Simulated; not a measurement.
**SiGe2 (singlet): correlated methods under varied settings**

What do other methods and options give for SiGe2 (singlet) at this geometry, and how long do they take?

Computed with an electronic-structure code, Gaussian basis. Level: the settings change from run to run.

30 further runs of the same task are left out: 14 that didn't finish, 16 set aside as unsound or not needed. Runs told in other sessions of the task aren't counted.

### 1 What is computed

The geometry is a PBE0/def2-TZVP stationary point (not a proven minimum) of the parent state, kept for this charge and spin. No spin-orbit coupling is included. The filled d shell of Ge may be among the frozen orbitals whatever the setting's name suggests.

3 atoms, charge 0, spin multiplicity 1.

Atoms are counted from 1 here; the program's logs count them from 0.

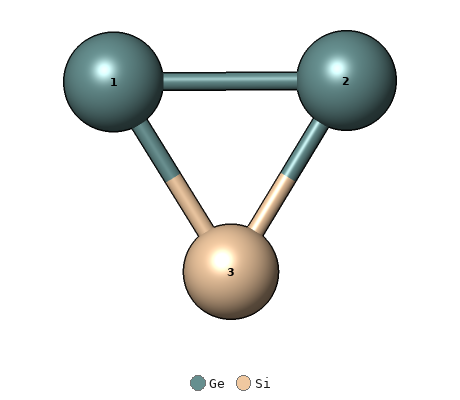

The geometry (germanium teal, silicon light orange); atoms are numbered from 1 in the order of the file.

### 2 CISD/cc-pVDZ

in.yaml

```yaml
crystal:
  periodic: [false, false, false]
  atoms:
    - {symbol: Ge, position_ang: [0.000000, 0.325086, 1.226603]}
    - {symbol: Ge, position_ang: [0.000000, 0.325086, -1.226603]}
    - {symbol: Si, position_ang: [0.000000, -1.681598, 0.000000]}
basis:
  gaussian: {orbitals: cc-pVDZ}
hamiltonian: {pseudopotentials: {relativity: none}}
correlation: {active_space: {ras: {orbitals: [6, 0, 33], electrons: 12, max_holes: 2, max_particles: 2}, fixed_orbitals: true}}
```

Started as:

```bash
dft run in.yaml --threads 1 --pin off --events-out ev --progress --plain --max-ram 2393MiB
```

Output:

```text
Functional definition: HF
  name "HF"
  cite "Fock, Z. Phys. 61, 126 (1930) doi:10.1007/BF01340294"
  parent pbe
  exchange = exact_x
  correlation = 0
843 factors; integrals over basis functions are off by at most 7.9e-4 eV
mean field evaluation 1: about -120804.8089 eV, gradient 8.2e0 eV
mean field evaluation 2: about -120804.9007 eV, gradient 8.2e0 eV
mean field evaluation 4: about -120805.3171 eV, gradient 2.2e0 eV
mean field evaluation 8: about -120805.3511 eV, gradient 2.4e-1 eV
mean field evaluation 16: about -120805.3548 eV, gradient 2.7e-6 eV
mean field evaluation 32: about -120805.0750 eV, gradient 3.0e0 eV
mean field evaluation 64: about -120804.9249 eV, gradient 2.8e0 eV
mean field -120805.35476108 eV, -4439.5149026591 hartree, gradient 2.6e-6 eV, S^2 0.000000; 8 other end points of the search recorded, 0 dependent functions left out
reference -120805.35476108 eV, -4439.5149026591 hartree; 39, 39 occupied and 33, 33 virtual orbitals, 843 factors
state -120811.75728048 eV, -4439.7501909073 hartree
Total energy: -120811.75728048 eV, -4439.7501909073 hartree
```

It took 5.5 s on 1 thread of Arm Neoverse V2, shared host.

From the report: 14,519 determinants.

### 3 CCSDT(Q) on RHF/6-31G

in.yaml

```yaml
crystal:
  periodic: [false, false, false]
  atoms:
    - {symbol: Ge, position_ang: [0.000000, 0.325086, 1.226603]}
    - {symbol: Ge, position_ang: [0.000000, 0.325086, -1.226603]}
    - {symbol: Si, position_ang: [0.000000, -1.681598, 0.000000]}
basis:
  gaussian: {orbitals: 6-31G, point_charges: [{charge: -0.50, position_ang: [3.939, -0.051, 0.547]}]}
magnetization: {spin_polarized: false}
correlation: {method: ccsdt_q, electrons: outside_noble_gas}
scf: {lower_state_search: off}
output: {forces: true}
```

Same command.

Output, shortened:

```text
Functional definition: HF
  name "HF"
  cite "Fock, Z. Phys. 61, 126 (1930) doi:10.1007/BF01340294"
  parent pbe
[...]
1160 factors; integrals over basis functions are off by at most 7.9e-8 eV
[...]
mean field -120787.21700834 eV, -4438.8483525402 hartree, gradient 4.0e-6 eV, S^2 0.000000; 0 other end points of the search recorded, 0 dependent functions left out; unrestricted orbitals would lower it
33 core orbitals not correlated: weight in the atoms' cores, before any rotation towards them, 0.998 or more for the frozen orbitals, at most 0.001 for the correlated occupied ones
reference -120787.21700834 eV, -4438.8483525402 hartree; 6, 6 occupied and 32, 32 virtual orbitals, 1160 factors
second order -4.45599325 eV of doubles, -0.00000000 eV of singles
cycle   1  -4.48971168 eV  change   -3.4e-2 eV  update   1.4e-1
[...]
cycle  29  -5.21423507 eV  change    8.6e-8 eV  update   2.5e-7
perturbative correction -0.05483816 eV, -0.0020152652 hartree
[...]
Total energy: -120792.48608157 eV, -4439.0419874098 hartree
Atom 0 at     0.000000     0.325086     1.226603 Å, force     0.050320     0.104026     2.526859 eV/Å
Atom 1 at     0.000000     0.325086    -1.226603 Å, force     0.025836     0.084329    -2.510439 eV/Å
Atom 2 at     0.000000    -1.681598     0.000000 Å, force     0.002676    -0.194518    -0.013097 eV/Å
Dipole moment:     0.207805    -0.082089     0.063704 e Å
Checks for a lower state left out: starts, cluster_reference, orbital_swaps, neighbouring_geometries, increment
```

It took 1.7 min on 1 thread of Arm Neoverse V2, shared host; peak memory 0.81 GiB.

From the report: correlation -5.2691 eV; T1 0.035; largest double amplitude 0.20.

### 4 CCSDT(Q)/B on RHF/STO-3G

in.yaml

```yaml
crystal:
  periodic: [false, false, false]
  atoms:
    - {symbol: Ge, position_ang: [0.000000, 0.325086, 1.226603]}
    - {symbol: Ge, position_ang: [0.000000, 0.325086, -1.226603]}
    - {symbol: Si, position_ang: [0.000000, -1.681598, 0.000000]}
basis:
  gaussian: {orbitals: STO-3G}
magnetization: {spin_polarized: false}
correlation: {method: ccsdt_q_b, electrons: all}
```

The command is unchanged.

Output, shortened:

```text
Functional definition: HF
  name "HF"
  cite "Fock, Z. Phys. 61, 126 (1930) doi:10.1007/BF01340294"
  parent pbe
[...]
631 factors; integrals over basis functions are off by at most 3.4e-8 eV
[...]
mean field -119428.34749141 eV, -4388.9108188679 hartree, gradient 4.7e-6 eV, S^2 0.000000; 16 other end points of the search recorded, 0 dependent functions left out; unrestricted orbitals would lower it
[...]
determinant -119428.34749141 eV, -4388.9108188679 hartree, with singles and doubles -119432.82683876 eV, -4389.0754318467 hartree
determinant -119428.02882769 eV, -4388.8991081923 hartree, with singles and doubles -119432.62834084 eV, -4389.0681371828 hartree
determinant -119427.79374378 eV, -4388.8904690177 hartree, with singles and doubles -119430.88864782 eV, -4389.0042046437 hartree
determinant -119425.40532928 eV, -4388.8026964041 hartree, with singles and doubles -119431.81272640 eV, -4389.0381639049 hartree
determinant -119428.34749141 eV, -4388.9108188679 hartree, with singles and doubles -119432.82463127 eV, -4389.0753507229 hartree
determinant -119428.02882769 eV, -4388.8991081923 hartree, with singles and doubles -119432.64009543 eV, -4389.0685691559 hartree
reference -119428.34749141 eV, -4388.9108188679 hartree; 39, 39 occupied and 6, 6 virtual orbitals, 631 factors
second order -4.13947943 eV of doubles, -0.00000000 eV of singles
cycle   1  -4.03432935 eV  change    1.1e-1 eV  update   1.6e-1
[...]
cycle  41  -4.89366218 eV  change   -1.2e-6 eV  update   8.1e-6
perturbative correction -0.05890555 eV, -0.0021647390 hartree
Total energy: -119433.30005914 eV, -4389.0928223751 hartree
```

Run time: 1.7 min. Hardware: 1 thread of Arm Neoverse V2, shared host; peak memory 1.7 GiB.

From the report: correlation -4.9526 eV; T1 0.021; largest double amplitude 0.22.

### 5 All runs side by side

```csv
level,correlated,functions,energy (eV),time
CISD/cc-pVDZ,outside noble gas,72,-120811.7573,5.5 s
CCSDT(Q) on RHF/6-31G (beside a point charge),outside noble gas,71,-120792.4861,1.7 min
CCSDT(Q)/B on RHF/STO-3G,all,45,-119433.3001,1.7 min
```

### 6 Outcome

| quantity | value |
| --- | --- |
| runs | 3 |
| quickest | CISD/cc-pVDZ, 5.5 s |
| slowest | CCSDT(Q)/B on RHF/STO-3G, 1.7 min |

In words: Total energies in different bases, with other cores or another treatment of relativity can't be set against each other. «valence» and «outside noble gas» are the program's key words; the logs give how many orbitals each freezes, and for Ga to Kr the 3d shell needn't follow the word's plain sense. CCSDT(Q)/B on RHF/STO-3G took 19 times as long as CISD/cc-pVDZ; the jobs differ in more than the method.
